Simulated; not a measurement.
# SrCl2 (Fm-3m): V_Cl, q = 0, part 2 of 2

How does the lattice of SrCl2 (Fm-3m) respond to V_Cl at charge 0, and which states lie at the filling edge? The model is a cell of 48 host atoms with 1 Cl taken out.

Plane-wave PAW DFT, r2SCAN; relaxation and single points of a defect supercell.

So far: Set-up; Relaxing the atoms, r2SCAN.

**3. Single point**

Level of this step: plane-wave PAW DFT, r2SCAN; single point of a neutral defect supercell on the structure relaxed with r2SCAN.

This run also reports how far each state near the gap is spread, and the spin density at the nuclei.

q0_M1.point/input.yaml

```yaml
crystal:
  checkpoint: "../q0_M1.relax_smeared.run"
  host: checkpoint
basis:
  ecutwfc: 500
  xc_grid: 2
hamiltonian:
  xc: r2scan
kpoints:
  mp_grid: { grid: [1, 1, 1] }
magnetization:
  spin_polarized: true
  initial_magnetization: 1
  spin_locking: { lock_magnetization: hard }
scf:
  occupations: { method: fermi_dirac, width: 0.01 }
  max_iter: 80
output:
  forces: true
  eigenvalues: true
  charged_corrections:
    epsilon: 3.02
    static_epsilon: 7.8
    defect_position: [0.5, 0.5, 0.25]
  eigenstates: { localisation: true }
  populations: true
  efg: {}
  band_densities: [{ bands: [v1, v1] }, { bands: [c1, c1] }]
  write_density: true
  write_potential: true
  volumetric_format: npy
checkpoint:
  read: "../q0_M1.relax_smeared.run"
  write: "../q0_M1.point.run"
  compress: false
  write_wavefunctions: false
  write_every: 100000
```

The run is started by

```
> dft run input.yaml --threads 4 --pin off --max-ram 7536MiB --backend cpu --events-out ev --progress --plain --runs-dir out
```

Numbers of over 12 decimals in the logs are rounded to 6 here.

Output:

```text
[...]
crystal.checkpoint: the structure is that of <dir>, a `relax` run, at its step 4: its result, under r2scan at a charge of 0 e; 47 atoms read, 0 with a starting moment; crystal.structure_sha256 for this input is
Sr: output.efg is read without spin–orbit coupling, which moves field gradients at and beside such atoms by some per cent and up to a factor of two; PAW files take it under magnetization.noncollinear and magnetization.spin_orbit
[...]
Crystal: 47 atoms, lattice volume = 1368.742 Å³
Basis set: ecut = 500 eV, 34881 PW (Γ), exchange–correlation on 180×180×180 points (8 copies of the dense FFT grid, shifted against one another)
Bands: 236, of which v1, the nominal top of the filled ones, is band 189 counted from 1 (188 counted from 0)
Symmetry: 1 space group operations
[...]
k-points: 1
[...]
Stability of the state it starts from, as read at its close in the collinear treatment: not read, because the mixer in use, unlike msr1, does not test its closes by its own steps (another_mixer); its run was given moments
Starting moments: Σ|m| = 1 μB on 47 of 47 sites; this step starts from the density that it was given
[...]
SCF iter   1: F=—  HF=-90602.992001 eV  |F-HF|=—  |Δ(HF+E_count)|=         —  Δρ=8.13e-7 (↑8.13e-7 ↓8.11e-7)  dr2=4.71e-8  dr2_τ=5.07e-10  dr2_m=4.09e-12  M=1.000 μB ∫|m|=1.038 μB  β_m=1.20  ethr=3.96e-11  ⟨swp⟩=4.5  Hψ=1194  notcnv=0
[...]
SCF iter   2: F=-90602.992001 eV  HF=-90602.992001 eV  |F-HF|=3.34e-8  |Δ(HF+E_count)|=   1.90e-8  Δρ=6.28e-7 (↑6.28e-7 ↓6.27e-7)  dr2=3.14e-8  dr2_τ=2.89e-10  dr2_m=4.07e-13  M=1.000 μB ∫|m|=1.038 μB  ethr=1.25e-11  ⟨swp⟩=8.0  Hψ=2474  notcnv=0
SCF 1 converged in 2 iterations: F = -90602.992001 eV  dr2 = 3.14e-8
[...]
this state was not tested for a lower state beside it, because the mixer in use, unlike msr1, does not test its closes by its own steps (another_mixer; see scf.mixing.algorithm and scf.lower_state_search)
SCF converged after 2 iterations
Magnetization: 1.0000 μB (189.0000 up, 188.0000 down)
Absolute magnetization: 1.0371 μB (∫|ρ↑−ρ↓|, with the PAW one-centre terms)
[...]
Per-site moments (μB) at R_I (Å): [(0.000839666, 1.246573), (0.000855566, 1.245884), (0.000843857, 1.246533), [... 44 left out ...]
Free energy (F): -90602.992001 eV
[...]
Internal energy: -90602.992001 eV  (E = F + TS)
E sigma→0 (E₀):  -90602.992001 eV
Fermi energy:    7.364105 (↑ 7.665087, ↓ 5.186821) eV
[...]
--- Forces (eV/Å), atoms counted from 1 ---
  atom   1  Sr     0.00090488     0.00131530    -0.00040391
  atom   2  Sr    -0.00015510    -0.00461645    -0.00393765
  [... 4 atoms left out ...]
  atom   7  Sr    -0.00049039     0.00349989    -0.00014910
  [... 2 atoms left out ...]
  atom  10  Sr     0.00071416    -0.00171011    -0.00248345
  atom  11  Sr    -0.00500561    -0.00256408     0.00151625
  [... 4 atoms left out ...]
  atom  16  Sr     0.00149457    -0.00102059    -0.00118829
  [... 20 atoms left out ...]
  atom  37  Cl    -0.00202141    -0.00363744    -0.00341560
  atom  38  Cl    -0.00037058     0.00080201     0.00105999
  [... 2 atoms left out ...]
  atom  41  Cl     0.00314936     0.00036431     0.00302832
  [... 1 atom left out ...]
  atom  43  Cl     0.00200116    -0.00253311    -0.00188455
  [... 2 atoms left out ...]
  atom  46  Cl    -0.00086367     0.00395853     0.00321142
  atom  47  Cl    -0.00227835    -0.00342713    -0.00586431
  max |Σ_I F_I| component: 2.77e-4 eV/Å
--- PAW observables at the nuclei: V_zz in 10²¹ V/m², potentials from the cell's mean, atoms counted from 1 ---
  [... 12 lines on atoms farther from the defect left out ...]
  atom   7  Sr V_zz =    +2.159373   η = 0.0131   by run symmetry: allowed
            electrostatic potential = -5504.620568 V   contact ρ = 400755.562861 e/Å³   contact ρ_s (e/Å³): all electrons +1.179076, valence +1.137564
  [... 4 lines on atoms farther from the defect left out ...]
  atom  10  Sr V_zz =    +2.156325   η = 0.0125   by run symmetry: allowed
[...]
atom  11  Sr V_zz =    +2.146444   η = 0.0136   by run symmetry: allowed
[...]
atom  16  Sr V_zz =    +2.139111   η = 0.0118   by run symmetry: allowed
[...]
atom  37  Cl V_zz =    +1.147131   η = 0.0263   by run symmetry: allowed
[...]
atom  38  Cl V_zz =    +1.155914   η = 0.0435   by run symmetry: allowed
[...]
atom  41  Cl V_zz =    +1.147841   η = 0.0432   by run symmetry: allowed
[...]
atom  43  Cl V_zz =    +1.156624   η = 0.0274   by run symmetry: allowed
[...]
atom  46  Cl V_zz =    +1.151573   η = 0.0285   by run symmetry: allowed
[...]
atom  47  Cl V_zz =    +1.145003   η = 0.0482   by run symmetry: allowed
[...]
--- Band table (eV) ---
[...]
--- Löwdin populations: 47 sites ---
  site symbol       q [e]    m [muB]
     0     Sr      8.3400     0.0014
     1     Sr      8.3400     0.0014
  [... 4 atoms left out ...]
     6     Sr      8.4291     0.1168
  [... 2 atoms left out ...]
     9     Sr      8.4288     0.1164
    10     Sr      8.4313     0.1195
  [... 4 atoms left out ...]
    15     Sr      8.4295     0.1172
  [... 20 atoms left out ...]
    36     Cl      7.7443     0.0087
    37     Cl      7.7443     0.0088
  [... 2 atoms left out ...]
    40     Cl      7.7443     0.0088
  [... 1 atom left out ...]
    42     Cl      7.7443     0.0088
  [... 2 atoms left out ...]
    45     Cl      7.7443     0.0087
    46     Cl      7.7442     0.0088
  spilling = 0.008223 (of n_electrons = 377.000000)
--- Band densities, each state counted as filled ---
  window                                       electrons  max residual (eV)  cut levels
  bands: [v1, v1]                    1.000000 + 1.000000             9.9e-5           0
  bands: [c1, c1]                    1.000000 + 1.000000             1.1e-4           2
```

Elapsed: 20 s, on 4 threads of Intel Xeon Platinum 8488C (Sapphire Rapids), shared host; peak memory 3 GiB.

States next to the filling edge at the first k-point, on the run's own zero (eigenstates.tsv). The participation number counts the atoms that a state is spread over, of 47; bands count from 0.

| spin | band | energy (eV) | occupation | participation | largest share on | share |
| --- | --- | --- | --- | --- | --- | --- |
| down | 182 | 2.250 | 1.00 | 16.2 | Cl20 | 0.10 |
| down | 183 | 2.252 | 1.00 | 15.8 | Cl23 | 0.10 |
| down | 184 | 2.254 | 1.00 | 13.2 | Cl42 | 0.12 |
| down | 185 | 2.481 | 1.00 | 30.8 | Cl39 | 0.04 |
| down | 186 | 2.481 | 1.00 | 31.1 | Cl36 | 0.04 |
| down | 187 | 2.481 | 1.00 | 30.9 | Cl36 | 0.04 |
| down | 188 | 7.881 | 0.00 | 16.7 | Sr11 | 0.10 |
| down | 189 | 8.517 | 0.00 | 42.9 | Sr1 | 0.04 |
| down | 190 | 8.517 | 0.00 | 43.2 | Sr11 | 0.04 |
| down | 191 | 8.518 | 0.00 | 42.5 | Sr13 | 0.03 |
| down | 192 | 8.802 | 0.00 | 39.4 | Sr11 | 0.05 |
| up | 183 | 2.248 | 1.00 | 16.3 | Cl21 | 0.10 |
| up | 184 | 2.252 | 1.00 | 13.2 | Cl42 | 0.12 |
| up | 185 | 2.478 | 1.00 | 30.7 | Cl39 | 0.04 |
| up | 186 | 2.478 | 1.00 | 31.0 | Cl36 | 0.04 |
| up | 187 | 2.479 | 1.00 | 30.9 | Cl36 | 0.04 |
| up | 188 | 6.847 | 1.00 | 9.8 | Sr11 | 0.15 |
| up | 189 | 8.493 | 0.00 | 42.2 | Sr11 | 0.04 |
| up | 190 | 8.494 | 0.00 | 42.5 | Sr11 | 0.04 |
| up | 191 | 8.496 | 0.00 | 41.9 | Sr7 | 0.04 |
| up | 192 | 8.651 | 0.00 | 45.8 | Cl33 | 0.03 |
| up | 193 | 9.098 | 0.00 | 26.6 | Sr11 | 0.07 |

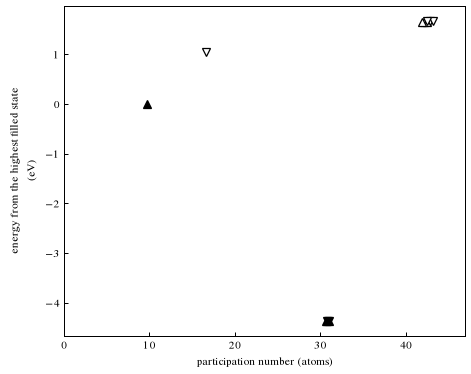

States next to the filling edge at the first k-point: energy against spread. Filled marks are occupied, open marks empty; triangles up and down are the spins.

Under r2SCAN at the zone centre alone, the highest filled state is spin up, spread over 10 of 47 atoms, and the lowest empty one, 1.03 eV above it, is spin down, spread over 17 of 47 atoms.

Löwdin populations of the atoms near the centre, and their excess over far atoms of the same element, which can also hold differences between inequivalent host sites (the log counts sites from 0):

| atom | distance from the centre (Å) | electrons | excess |
| --- | --- | --- | --- |
| Sr11 | 3.02 | 8.431 | 0.091 |
| Sr16 | 3.02 | 8.429 | 0.089 |
| Sr10 | 3.02 | 8.429 | 0.089 |
| Sr7 | 3.04 | 8.429 | 0.089 |
| Cl46 | 3.43 | 7.744 | 0.000 |
| Cl37 | 3.44 | 7.744 | 0.000 |
| Cl41 | 3.44 | 7.744 | 0.000 |
| Cl43 | 3.44 | 7.744 | 0.000 |

The atoms' spheres hold 0.19 of the 1 μB, none over 0.03 μB.

Contact couplings A = (2/3) μ0 ge μB gN μN ρs / (2S h), for each element's most abundant magnetic isotope:

| atom | isotope | distance from the centre (Å) | contact spin density (e/Å³) | A (MHz) |
| --- | --- | --- | --- | --- |
| Sr11 | 87Sr | 3.02 | 1.22 | -35.3 |
| Sr16 | 87Sr | 3.02 | 1.18 | -34.1 |
| Sr7 | 87Sr | 3.04 | 1.18 | -34.0 |
| Sr10 | 87Sr | 3.02 | 1.17 | -33.7 |
| Cl38 | 35Cl | 3.45 | 0.468 | 30.4 |
| Cl47 | 35Cl | 3.45 | 0.468 | 30.4 |
| Cl41 | 35Cl | 3.44 | 0.468 | 30.4 |
| Cl46 | 35Cl | 3.43 | 0.467 | 30.3 |
| Cl43 | 35Cl | 3.44 | 0.466 | 30.3 |
| Cl37 | 35Cl | 3.44 | 0.465 | 30.2 |

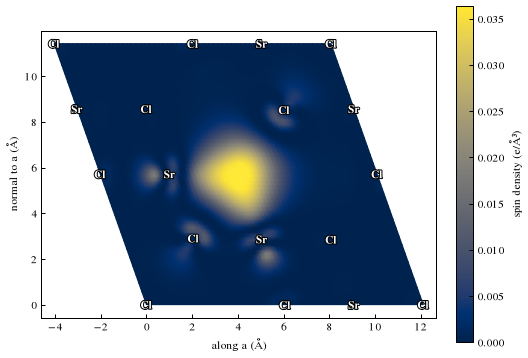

Spin density in the ac plane at fractional y = 0.500, through the centre, with atoms of Sr and Cl within 0.45 Å of it.

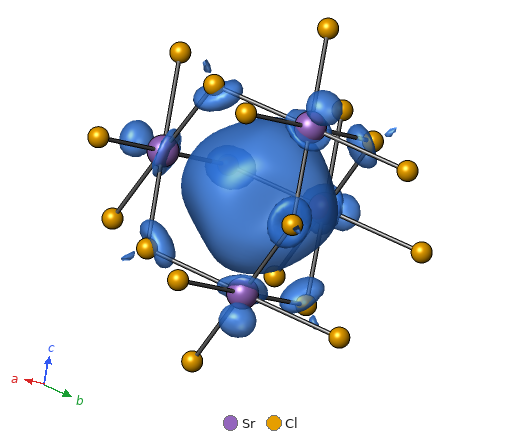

Surface of spin density = 0.0054 e/Å³, which holds about 70 % of the integral of its size. Atoms within 5.5 Å of the centre are drawn.

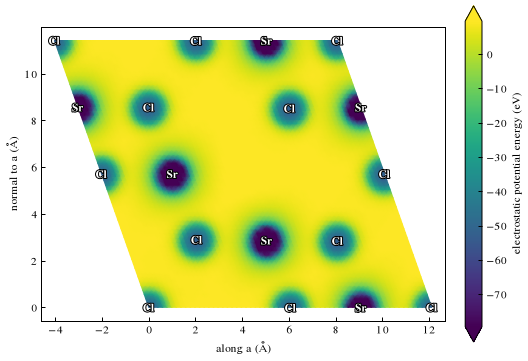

Electrostatic potential energy in the ac plane at fractional y = 0.500, through the centre, with atoms of Sr and Cl within 0.45 Å of it. With pseudopotentials it is smooth inside the atoms' cores, unlike the true potential.

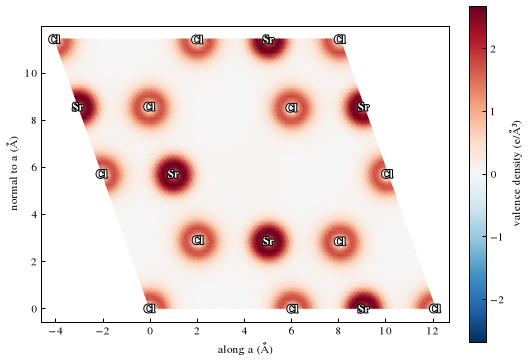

Valence density in the ac plane at fractional y = 0.500, through the centre, with atoms of Sr and Cl within 0.45 Å of it. It is the smooth field of the valence electrons, not physical close to the nuclei.

From the caveats of place-levels on the r2SCAN run of this state at the zone centre alone, each cut to its opening words:

- charge 0 (1 μB): its only k-point is the zone centre, where a defect's energies can be off by tenths of an eV or more
- charge 0 (1 μB): flagged: stability check not made

**4. What came out**

```yaml
charge: 0
total_moment: 1.00 μB, locked in the input
energy_gained_in_the_first_finished_relaxation_of_this_state_as_set_up: 0.21 eV, from the randomly displaced start
largest_displacement_from_the_ideal_sites: 0.06 Å
atoms_nearest_to_the_centre: Sr 3.02, Sr 3.02, Sr 3.02, Sr 3.04, Cl 3.43, Cl 3.44, Cl 3.44, Cl 3.44, Cl 3.45, Cl 3.45 Å
highest_filled_state_at_the_first_k_point: spin up, spread over 10 of 47 atoms
lowest_empty_state_at_the_first_k_point: 1.03 eV above it, spin down, spread over 17 of 47 atoms
largest_contact_hyperfine_coupling: -35 MHz (87Sr, Sr11)
```

In words: At charge 0 the cell relaxes by 0.21 eV from its start (a figure that depends in part on that start) in its first finished relaxation; after the last one (r2SCAN) atoms stand up to 0.06 Å from the ideal sites; at the first k-point the highest filled state is spread over 10 of 47 atoms and the lowest empty one lies 1.03 eV above it. place-levels (r2SCAN) holds charge 0 at 1 μB. The energy fell by 0.206 eV from the randomly displaced start; against the sites as typed, Cl37 ends farthest off, by 0.06 Å, once the mean shift is taken out. What this leaves open: sampling at the zone centre alone can move energies of charged and open-shell states by tenths of an eV or more in cells of this size; r2SCAN makes the gap too small and tends to spread out bound carriers.

[Logs are printed without paths, hosts, clocks, repeated set-up lines and the standing remarks that a program may print on its own settings, such as how far it seeks lower states.]

[Hosts, paths, dates, database ids (printed as entryN), source tags and the programs' standing remarks are cut or masked in the printed files.]

[A defect's name tells the site on which it was built; relaxed atoms can leave that site.]

[For some hosts the program warned that the k-mesh of the response run may be too coarse for force constants and the static dielectric constant; such warnings are not shown here.]
